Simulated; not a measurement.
# K2MoO4 (C2/m): K_i (8-fold void), q = 0

Aim: the structure, spin and electronic states of K_i (8-fold void) in K2MoO4 (C2/m) with charge 0. The model is a cell of 56 host atoms with 1 K put in.

Method: plane-wave PAW DFT, PBEsol; relaxation and single points of a defect supercell.

## (1) Set-up

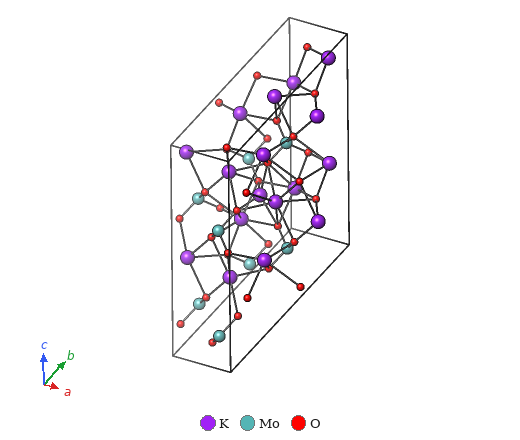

Start, viewed slightly off an axis; potassium purple, molybdenum teal, oxygen red.

The cell holds 57 atoms: 17 K, 8 Mo and 32 O. Its edges and angles: a = 9.638 Å, b = 11.282 Å, c = 13.703 Å, α = 44.1°, β = 91.4°, γ = 81.4°. It derives from K2MoO4 (space group C2/m). Nearest the centre at fractional (0.878, 0.622, 0.878): K57 at 0.00 Å, O54 at 2.37 Å, O51 at 2.37 Å, O48 at 2.38 Å, O44 at 2.38 Å, K2 at 2.52 Å, K7 at 2.52 Å, K12 at 2.54 Å.

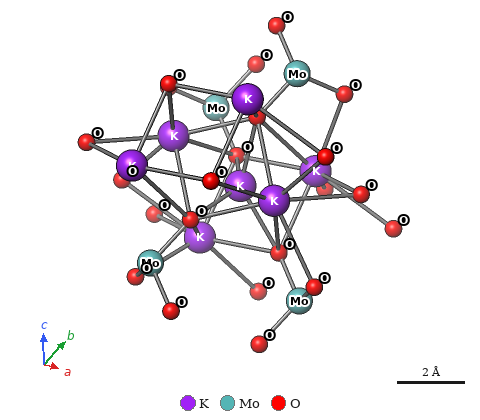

The atoms within 5 Å of the centre.

The host's dielectric constants go in as inputs: (2.71, 2.75, 2.72) for the electrons alone, principal values (5.40, 6.49, 13.84) with the ions, from a response run on this crystal (DFPT, PBEsol) at that run's own cell.

The cell's shortest repeat is 9.6 Å.

Spin is on, and the cell's moment is fixed at 1 μB.

## (2) Geometry, PBEsol

Each atom starts 0.05 Å or so off its site in a random direction: a symmetric start keeps its symmetry, and would miss off-centre moves and Jahn–Teller distortions. Forces are taken at one point at (¼, ¼, ¼). The electron count is odd, so at least one spin is unpaired; this run locks the moment at 1 μB.

q0_M1.relax/input.yaml reads:

```yaml
crystal:
  lattice:
    - [-3.24276049, 6.0559037, 6.76040207]
    - [9.04886798, 0.0, 6.73828767]
    - [12.29162847, 6.0559037, -0.0221144]
  atoms:
    - { symbol: K, position: [0.13761593, 0.62723073, 0.36238407] }
    - { symbol: K, position: [0.13761593, 0.62723073, 0.86238407] }
    - { symbol: K, position: [0.63761593, 0.12723073, 0.36238407] }
    - { symbol: K, position: [0.63761593, 0.12723073, 0.86238407] }
    - { symbol: K, position: [0.36238407, 0.87276927, 0.13761593] }
    - { symbol: K, position: [0.36238407, 0.87276927, 0.63761593] }
    - { symbol: K, position: [0.86238407, 0.37276927, 0.13761593] }
    - { symbol: K, position: [0.86238407, 0.37276927, 0.63761593] }
    - { symbol: K, position: [0.20372179, 0.04731594, 0.29627821] }
    - { symbol: K, position: [0.20372179, 0.04731594, 0.79627821] }
    - { symbol: K, position: [0.70372179, 0.54731594, 0.29627821] }
    - { symbol: K, position: [0.70372179, 0.54731594, 0.79627821] }
    - { symbol: K, position: [0.29627821, 0.45268406, 0.20372179] }
    - { symbol: K, position: [0.29627821, 0.45268406, 0.70372179] }
    - { symbol: K, position: [0.79627821, 0.95268406, 0.20372179] }
    - { symbol: K, position: [0.79627821, 0.95268406, 0.70372179] }
    - { symbol: Mo, position: [0.47504714, 0.29941831, 0.02495286] }
    - { symbol: Mo, position: [0.47504714, 0.29941831, 0.52495286] }
    - { symbol: Mo, position: [0.97504714, 0.79941831, 0.02495286] }
    - { symbol: Mo, position: [0.97504714, 0.79941831, 0.52495286] }
    - { symbol: Mo, position: [0.02495286, 0.20058169, 0.47504714] }
    - { symbol: Mo, position: [0.02495286, 0.20058169, 0.97504714] }
    - { symbol: Mo, position: [0.52495286, 0.70058169, 0.47504714] }
    - { symbol: Mo, position: [0.52495286, 0.70058169, 0.97504714] }
    - { symbol: O, position: [0.41436176, 0.51096924, 0.34694589] }
    - { symbol: O, position: [0.41436176, 0.51096924, 0.84694589] }
    - { symbol: O, position: [0.91436176, 0.01096924, 0.34694589] }
    - { symbol: O, position: [0.91436176, 0.01096924, 0.84694589] }
    - { symbol: O, position: [0.34694589, 0.72772311, 0.41436176] }
    - { symbol: O, position: [0.34694589, 0.72772311, 0.91436176] }
    - { symbol: O, position: [0.84694589, 0.22772311, 0.41436176] }
    - { symbol: O, position: [0.84694589, 0.22772311, 0.91436176] }
    - { symbol: O, position: [0.08563824, 0.98903076, 0.15305411] }
    - { symbol: O, position: [0.08563824, 0.98903076, 0.65305411] }
    - { symbol: O, position: [0.58563824, 0.48903076, 0.15305411] }
    - { symbol: O, position: [0.58563824, 0.48903076, 0.65305411] }
    - { symbol: O, position: [0.15305411, 0.77227689, 0.08563824] }
    - { symbol: O, position: [0.15305411, 0.77227689, 0.58563824] }
    - { symbol: O, position: [0.65305411, 0.27227689, 0.08563824] }
    - { symbol: O, position: [0.65305411, 0.27227689, 0.58563824] }
    - { symbol: O, position: [0.13656592, 0.22467252, 0.36343408] }
    - { symbol: O, position: [0.13656592, 0.22467252, 0.86343408] }
    - { symbol: O, position: [0.63656592, 0.72467252, 0.36343408] }
    - { symbol: O, position: [0.63656592, 0.72467252, 0.86343408] }
    - { symbol: O, position: [0.36343408, 0.27532748, 0.13656592] }
    - { symbol: O, position: [0.36343408, 0.27532748, 0.63656592] }
    - { symbol: O, position: [0.86343408, 0.77532748, 0.13656592] }
    - { symbol: O, position: [0.86343408, 0.77532748, 0.63656592] }
    - { symbol: O, position: [0.47534799, 0.14239928, 0.02465201] }
    - { symbol: O, position: [0.47534799, 0.14239928, 0.52465201] }
    - { symbol: O, position: [0.97534799, 0.64239928, 0.02465201] }
    - { symbol: O, position: [0.97534799, 0.64239928, 0.52465201] }
    - { symbol: O, position: [0.02465201, 0.35760072, 0.47534799] }
    - { symbol: O, position: [0.02465201, 0.35760072, 0.97534799] }
    - { symbol: O, position: [0.52465201, 0.85760072, 0.47534799] }
    - { symbol: O, position: [0.52465201, 0.85760072, 0.97534799] }
  supercell: [1, 1, 1]
  defects:
    - { interstitial: { symbol: K, position: [0.878198, 0.621802, 0.878198] } }
basis:
  ecutwfc: 420
  xc_grid: 2
hamiltonian:
  xc: pbesol
kpoints:
  mp_grid: { grid: [1, 1, 1], shift: [0.25, 0.25, 0.25] }
magnetization:
  spin_polarized: true
  initial_magnetization: 1
  spin_locking: { lock_magnetization: hard }
scf:
  occupations: { method: fixed }
  max_iter: 60
output:
  forces: true
  charged_corrections:
    epsilon: [2.71, 2.75, 2.72]
    static_epsilon: [[6.43, 0.0, -0.24], [0.0, 13.84, 0.0], [-0.24, 0.0, 5.46]]
relax:
  f_tol: 0.02
  max_steps: 80
  random_displacement: { amplitude: 0.05, seed: 3802 }
checkpoint:
  write: "../q0_M1.relax.run"
  compress: false
  write_wavefunctions: true
  write_every: 100000
```

On the command line:

```sh
> dft run input.yaml --threads 4 --pin off --max-ram 7536MiB --backend cpu --events-out ev --progress --plain --runs-dir out
```

Numbers of over 12 decimals in the logs are rounded to 6 here.

What it wrote:

```text
[... repeated set-up lines and file paths are left out, and long positions are rounded to six places ...]
Engine: dft, x86_64-unknown-linux-gnu
Pseudopotentials: kind: paw
Pseudopotential: K, paw, valence charge 9, recommended cutoff 420 eV (normal), K.paw
Pseudopotential: Mo, paw, valence charge 14, recommended cutoff 420 eV (normal), Mo.paw
Pseudopotential: O, paw, valence charge 6, recommended cutoff 420 eV (normal), O.paw
Functional definition: PBEsol
  exchange = pbesol_x
  correlation = pbesol_c
Crystal: 57 atoms, lattice volume = 1005.578 Å³
Basis set: ecut = 420 eV, 19613 PW (Γ), exchange–correlation on 144×160×192 points (8 copies of the dense FFT grid, shifted against one another)
Bands: 286, of which v1, the nominal top of the filled ones, is band 229 counted from 1 (228 counted from 0)
Symmetry: 1 space group operations
k-points: 1
Non-local potential: K, projectors of the file, l = 0: 3, l = 1: 2, l = 2: 2
Non-local potential: Mo, projectors of the file, l = 0: 3, l = 1: 2, l = 2: 2, l = 3: 1
Non-local potential: O, projectors of the file, l = 0: 2, l = 1: 2, l = 2: 1
PAW form: soft (Blöchl's): semilocal exchange-correlation on the pseudo side does not see the compensation charge
PAW frozen core: K, regenerated for the run's functional, and the local potential with it (the file was generated under x = pbe(κ = 0.804, μ = 0.219515), c = pbe(β = 0.066725))
PAW frozen core: Mo, regenerated for the run's functional, and the local potential with it (the file was generated under x = pbe(κ = 0.804, μ = 0.219515), c = pbe(β = 0.066725))
PAW frozen core: O, regenerated for the run's functional, and the local potential with it (the file was generated under x = pbe(κ = 0.804, μ = 0.219515), c = pbe(β = 0.066725))
PAW one-centre angular grid: K, 110 points (default); XC on 64 Gauss nodes
PAW one-centre angular grid: Mo, 590 points (default); XC on 64 Gauss nodes
PAW one-centre angular grid: O, 110 points (default); XC on 64 Gauss nodes
Initial density: superposition of atomic densities (chi_scale 0.1, normalization cell, long waves kept (reshape's long-wave potential 0.42 eV rms))
Starting moments: Σ|m| = 1 μB on 57 of 57 sites
Initial wavefunctions: pseudopotential atomic-orbital guess
Functional: x = pbesol(κ = 0.804, μ = 0.123457), c = pbesol(β = 0.046)
SCF iter   1: F=—  HF=-83003.571849 eV  |F-HF|=—  |Δ(HF+E_count)|=         —  Δρ=5.14e-2 (↑5.14e-2 ↓5.02e-2)  dr2=2.65e2  dr2_m=1.36e-1  M=1.000 μB ∫|m|=1.070 μB  β_m=0.30  ethr=3.10e-3  ⟨swp⟩=7.0  Hψ=2306  notcnv=0  defer=108
preconditioner: auto → Resta (q_TF=auto, 2.392 Å⁻¹)  ε∞=3.5  [insulator: Δε(μ)=0.795 eV  Ē_g=14.120 eV  n_scr=232 (ndim 8)  ℏωp=22.1 eV  f_vac=0.002  ε∞_Penn≈3.5]
spin=Collinear: Resta preconditioning applied to the charge; magnetization (m = ρ↑ − ρ↓) channel mixes plain (no charge-response kernel on spin).
SCF iter   2: F=—  HF=-82950.152807 eV  |F-HF|=—  |Δ(HF+E_count)|=    5.34e1  Δρ=2.66e-2 (↑2.66e-2 ↓2.58e-2)  dr2=6.53e1  dr2_m=4.27e-2  M=1.000 μB ∫|m|=1.045 μB  β_m=0.42  ethr=3.10e-3  ⟨swp⟩=5.0  Hψ=1099  notcnv=0  defer=110
SCF iter   3: F=—  HF=-82934.086839 eV  |F-HF|=—  |Δ(HF+E_count)|=    1.61e1  Δρ=1.56e-2 (↑1.56e-2 ↓1.05e-2)  dr2=8.31e0  dr2_m=3.18e-1  M=1.000 μB ∫|m|=1.066 μB  β_m=0.48  ethr=3.10e-3  ⟨swp⟩=5.5  Hψ=1056  notcnv=0  defer=108
SCF iter   4: F=—  HF=-82933.456860 eV  |F-HF|=—  |Δ(HF+E_count)|=   6.30e-1  Δρ=1.09e-2 (↑1.09e-2 ↓6.75e-3)  dr2=4.78e0  dr2_m=1.54e-1  M=1.000 μB ∫|m|=1.080 μB  β_m=0.48  ethr=1.82e-3  ⟨swp⟩=6.0  Hψ=1050  notcnv=0  defer=108
SCF iter   5: F=—  HF=-82932.775611 eV  |F-HF|=—  |Δ(HF+E_count)|=   6.81e-1  Δρ=7.19e-3 (↑7.19e-3 ↓3.83e-3)  dr2=1.68e0  dr2_m=8.50e-2  M=1.000 μB ∫|m|=1.073 μB  β_m=0.55  ethr=1.05e-3  ⟨swp⟩=4.5  Hψ=1121  notcnv=0  defer=109
SCF iter   6: F=—  HF=-82932.839901 eV  |F-HF|=—  |Δ(HF+E_count)|=   6.43e-2  Δρ=8.71e-3 (↑8.71e-3 ↓2.75e-3)  dr2=2.54e0  dr2_m=1.38e-1  M=1.000 μB ∫|m|=1.094 μB  β_m=0.46  ethr=3.68e-4  ⟨swp⟩=6.0  Hψ=1305  notcnv=0  defer=111
SCF iter   7: F=—  HF=-82932.827882 eV  |F-HF|=—  |Δ(HF+E_count)|=   1.20e-2  Δρ=9.12e-3 (↑9.12e-3 ↓1.64e-3)  dr2=2.02e0  dr2_m=1.66e-1  M=1.000 μB ∫|m|=1.130 μB  β_m=0.38  ethr=3.68e-4  ⟨swp⟩=2.5  Hψ=1040  notcnv=0  defer=112
SCF iter   8: F=—  HF=-82932.691251 eV  |F-HF|=—  |Δ(HF+E_count)|=   1.37e-1  Δρ=6.16e-3 (↑6.16e-3 ↓1.17e-3)  dr2=9.53e-1  dr2_m=8.30e-2  M=1.000 μB ∫|m|=1.095 μB  β_m=0.52  ethr=3.68e-4  ⟨swp⟩=4.0  Hψ=581  notcnv=0  defer=115
SCF iter   9: F=—  HF=-82932.679894 eV  |F-HF|=—  |Δ(HF+E_count)|=   1.14e-2  Δρ=5.13e-3 (↑5.13e-3 ↓1.01e-3)  dr2=6.32e-1  dr2_m=5.64e-2  M=1.000 μB ∫|m|=1.079 μB  β_m=0.67  ethr=2.08e-4  ⟨swp⟩=4.0  Hψ=633  notcnv=0  defer=113
SCF iter  10: F=—  HF=-82932.704637 eV  |F-HF|=—  |Δ(HF+E_count)|=   2.47e-2  Δρ=4.31e-3 (↑4.31e-3 ↓1.18e-3)  dr2=3.82e-1  dr2_m=3.90e-2  M=1.000 μB ∫|m|=1.087 μB  β_m=0.51  ethr=1.38e-4  ⟨swp⟩=7.0  Hψ=973  notcnv=0  defer=114
SCF iter  11: F=—  HF=-82932.685790 eV  |F-HF|=—  |Δ(HF+E_count)|=   1.88e-2  Δρ=2.94e-3 (↑2.94e-3 ↓6.14e-4)  dr2=1.77e-1  dr2_m=1.93e-2  M=1.000 μB ∫|m|=1.074 μB  β_m=0.54  ethr=8.37e-5  ⟨swp⟩=4.0  Hψ=638  notcnv=0  defer=114
[...]
relax step   3: F+E_penalty+E_count = -82935.55826525 eV  Δ(F+E_penalty+E_count) = -6.272e-1 eV  max|allowed force component| = 2.324e-1 eV/Å  Δτ_max = 0.2000 Å  (13 SCF iters, dr2 threshold 6.20e-5 eV, accepted)
relax step   4: F+E_penalty+E_count = -82935.66808172 eV  Δ(F+E_penalty+E_count) = -1.098e-1 eV  max|allowed force component| = 6.354e-2 eV/Å  Δτ_max = 0.1383 Å  (16 SCF iters, dr2 threshold 3.37e-6 eV, accepted)
relax step   5: F+E_penalty+E_count = -82935.67868526 eV  Δ(F+E_penalty+E_count) = -1.060e-2 eV  max|allowed force component| = 4.907e-2 eV/Å  Δτ_max = 0.0878 Å  (16 SCF iters, accepted)
relax step   6: F+E_penalty+E_count = -82935.68146331 eV  Δ(F+E_penalty+E_count) = -2.778e-3 eV  max|allowed force component| = 4.603e-2 eV/Å  Δτ_max = 0.0421 Å  (16 SCF iters, accepted)
relax step   7: F+E_penalty+E_count = -82935.68504007 eV  Δ(F+E_penalty+E_count) = -3.577e-3 eV  max|allowed force component| = 6.650e-2 eV/Å  Δτ_max = 0.0762 Å  (12 SCF iters, dr2 threshold 1.26e-6 eV, accepted)
relax step   8: F+E_penalty+E_count = -82935.69367261 eV  Δ(F+E_penalty+E_count) = -8.633e-3 eV  max|allowed force component| = 1.905e-1 eV/Å  Δτ_max = 0.1919 Å  (13 SCF iters, dr2 threshold 3.89e-6 eV, accepted)
relax step   9: F+E_penalty+E_count = -82935.70255855 eV  Δ(F+E_penalty+E_count) = -8.886e-3 eV  max|allowed force component| = 3.034e-1 eV/Å  Δτ_max = 0.1319 Å  (10 SCF iters, dr2 threshold 3.63e-5 eV, accepted)
relax step  10: F+E_penalty+E_count = -82935.73054661 eV  Δ(F+E_penalty+E_count) = -2.799e-2 eV  max|allowed force component| = 3.585e-2 eV/Å  Δτ_max = 0.1202 Å  (12 SCF iters, dr2 threshold 9.21e-5 eV, accepted)
relax step  11: F+E_penalty+E_count = -82935.73054682 eV  Δ(F+E_penalty+E_count) = -2.131e-7 eV  max|allowed force component| = 3.583e-2 eV/Å  Δτ_max = 0.0000 Å  (6 SCF iters, accepted)
[...]
relax step  12: F+E_penalty+E_count = -82935.73311873 eV  Δ(F+E_penalty+E_count) = -2.572e-3 eV  max|allowed force component| = 1.693e-2 eV/Å  Δτ_max = 0.0305 Å  (15 SCF iters, accepted)
NSCF: frozen V_eff on 1 k-points
the band table was solved once a step of the walk had ended and its energy, with any forces and stress, was formed, with the checks that follow a solve (2349 applications of the Hamiltonian). They found nothing against the state; [...]
SCF converged after 15 iterations
Stability checked in part: among states of this total moment the steps that led to this state did not find it unstable. No probe was made; neither looks for a lower state of another moment (fixed_total_moment; see scf.lower_state_search)
Magnetization: 1.0000 μB (229.0000 up, 228.0000 down)
Absolute magnetization: 1.0761 μB (∫|ρ↑−ρ↓|, with the PAW one-centre terms)
Spin contamination: 0.0009 ħ² per cell (⟨S²⟩ above its minimum at these occupations)
Per-site moments (μB) at R_I (Å): [(0.000817964, 1.135235), (0.00117139, 1.038540), (0.000919108, 1.092828), [... 54 left out ...]
Free energy (F): -82935.733119 eV
Harris-Foulkes:  -82935.733119 eV  (|F-HF|=1.08e-9)
Internal energy: -82935.733119 eV  (E = F + TS)
E sigma→0 (E₀):  -82935.733119 eV
Fermi energy:    8.174718 (↑ 8.174718, ↓ 3.741067) eV
--- Per-component energies (eV) ---
  E_band       = -4191.403581
  E_kinetic    = 13410.498148
  E_local      = -36285.899617  (includes V_loc(G=0)·N_el)
  E_nonlocal   = 2920.826710
  E_hartree    = 13068.684522
  E_xc         = -6050.065576
  E_vxc        = -7586.924900  (∫ρ·V_xc dr)
  E_paw        = -42962.755280  (= ΣΔE_a)
  E_vpaw       = -2787.351024  (= ΣTr[D̂ρ^β])
  E_aug_tail   = 0.078486  (compensation charges beyond the density's cutoff)
  E_ewald      = -27041.738167
  E_core_change = 4.637655  (= ΣΔE_core)
  E_smearing   = -0.000000  (= −TS)
  E_closure    = -0.000000  (closes the sum)
  Σ components = -82935.733119   (vs F -82935.733119, Δ=0.00e0)
--- Forces (eV/Å), atoms counted from 1 ---
  atom   1  K      0.00395798     0.00220266    -0.00014534
  atom   2  K      0.00065821    -0.00446031     0.00682993
  [... 4 atoms left out ...]
  atom   7  K     -0.00070525    -0.00458150     0.00749315
  [... 4 atoms left out ...]
  atom  12  K      0.00281866     0.00238871     0.00273917
  [... 3 atoms left out ...]
  atom  16  K     -0.00725427     0.00982179    -0.00531199
  [... 17 atoms left out ...]
  atom  34  O      0.00099829    -0.00445968    -0.00134138
  [... 9 atoms left out ...]
  atom  44  O      0.00353757     0.00890935     0.00030055
  [... 3 atoms left out ...]
  atom  48  O      0.00278891     0.00114729    -0.00047291
  [... 2 atoms left out ...]
  atom  51  O      0.00265428    -0.00206356     0.00542971
  [... 2 atoms left out ...]
  atom  54  O     -0.00422684    -0.00046378    -0.00601896
  [... 2 atoms left out ...]
  atom  57  K      0.00760318    -0.00402649    -0.00431942
  max |Σ_I F_I| component: 1.25e-5 eV/Å
--- Band table (eV) ---
  k-point 0 ↑: bands = ["-56.2507", "-56.2452", "-56.2269", "-56.2244", [... 278 left out ...] "12.2179", "12.2823", "12.3093", "12.3551"]
  k-point 0 ↓: bands = ["-56.1994", "-56.1935", "-56.1731", "-56.1593", [... 278 left out ...] "12.2298", "12.2956", "12.3234", "12.3684"]
--- Relaxed structure (12 steps of the walk, 12 accepted, 0 SCFs on fresh bases) ---
  F+E_penalty+E_count = -82935.73311873 eV   max|allowed force component| = 1.693e-2 eV/Å
  atoms:
    - { symbol: K, position: [0.124949, 0.632835, 0.361682] }
    - { symbol: K, position: [0.205615, 0.591777, 0.878142] }
    [... 4 atoms left out ...]
    - { symbol: K, position: [0.864788, 0.342753, 0.164235] }
    [... 4 atoms left out ...]
    - { symbol: K, position: [0.698640, 0.539009, 0.792353] }
    [... 3 atoms left out ...]
    - { symbol: K, position: [0.742780, 1.031525, 0.646005] }
    [... 17 atoms left out ...]
    - { symbol: O, position: [0.061014, 0.968448, 0.667677] }
    [... 9 atoms left out ...]
    - { symbol: O, position: [0.645768, 0.730635, 0.857950] }
    [... 3 atoms left out ...]
    - { symbol: O, position: [0.836619, 0.795925, 0.617095] }
    [... 2 atoms left out ...]
    - { symbol: O, position: [1.000346, 0.588769, 0.081520] }
    [... 2 atoms left out ...]
    - { symbol: O, position: [0.011251, 0.383489, 0.956600] }
    [... 2 atoms left out ...]
    - { symbol: K, position: [0.909771, 0.687922, 0.853714] }
```

Wall time 3.3 min (4 threads of Intel Xeon 6975P-C (Granite Rapids), shared host); peak memory 3.3 GiB.

Step by step:

```tsv
step	energy less that of the first step (eV)	largest force component (eV/Å)
1	0.0000	3.9972
2	-2.2519	0.9958
3	-2.8791	0.2324
4	-2.9889	0.0635
5	-2.9995	0.0491
6	-3.0023	0.0460
7	-3.0059	0.0665
8	-3.0145	0.1905
9	-3.0234	0.3034
10	-3.0514	0.0359
11	-3.0514	0.0358
12	-3.0540	0.0169
```

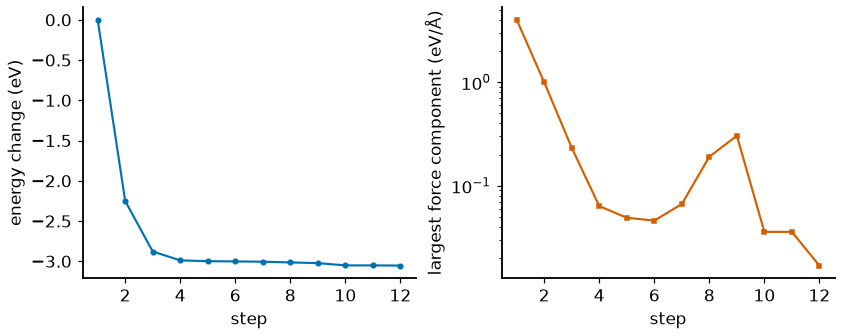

Energy and largest force along the relaxation.

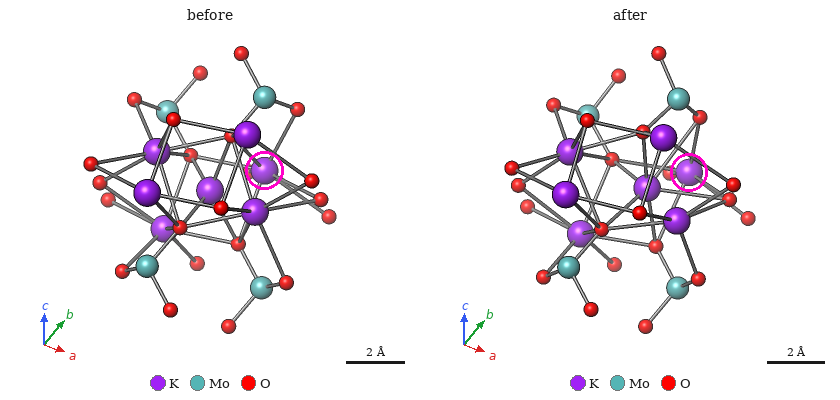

Before and after: the atoms that start within 5 Å of the centre. K16, which moves most, is ringed if it is among them.

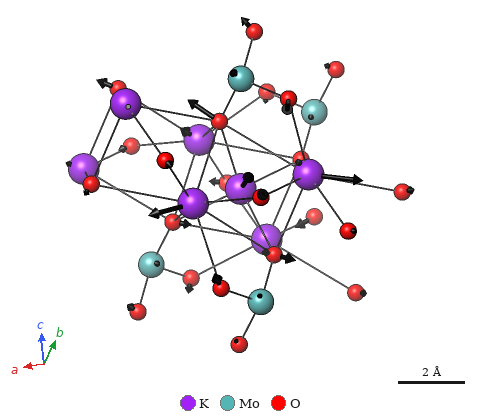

Displacements in the relaxation from the typed sites near the centre, exaggerated, the mean shift taken out; the longest in the cell stands for 0.71 Å.

The atoms that moved most (Å, from the sites as typed, ahead of the random displacement, the mean shift of all atoms taken out):

```tsv
atom	dx	dy	dz	length
K16	0.174	-0.669	0.169	0.712
K57	0.191	0.047	0.658	0.686
K2	-0.351	0.512	0.219	0.658
O28	-0.171	-0.124	-0.531	0.572
O51	0.129	0.500	-0.196	0.552
O40	0.167	-0.293	0.128	0.360
O34	0.070	-0.056	-0.307	0.320
O25	0.071	-0.302	-0.079	0.320
```

The largest force component ends at 0.0169 eV/Å, within the tolerance of 0.02 eV/Å. The energy fell by 3.05 eV, counted from the randomly displaced start.

Neighbours of K57 at the end:

```tsv
atom	distance (Å)
O51	2.512
O44	2.528
O48	2.539
O54	2.591
K16	2.788
K2	2.815
O34	2.934
O28	3.147
K7	3.200
```

(Continued in part 2 of 2.)

[Logs are printed without paths, hosts, clocks, repeated set-up lines and the standing remarks that a program may print on its own settings, such as how far it seeks lower states.]

[Hosts, paths, dates, database ids (printed as entryN), source tags and the programs' standing remarks are cut or masked in the printed files.]

[A defect's name tells the site on which it was built; relaxed atoms can leave that site.]

[For some hosts the program warned that the k-mesh of the response run may be too coarse for force constants and the static dielectric constant; such warnings are not shown here.]
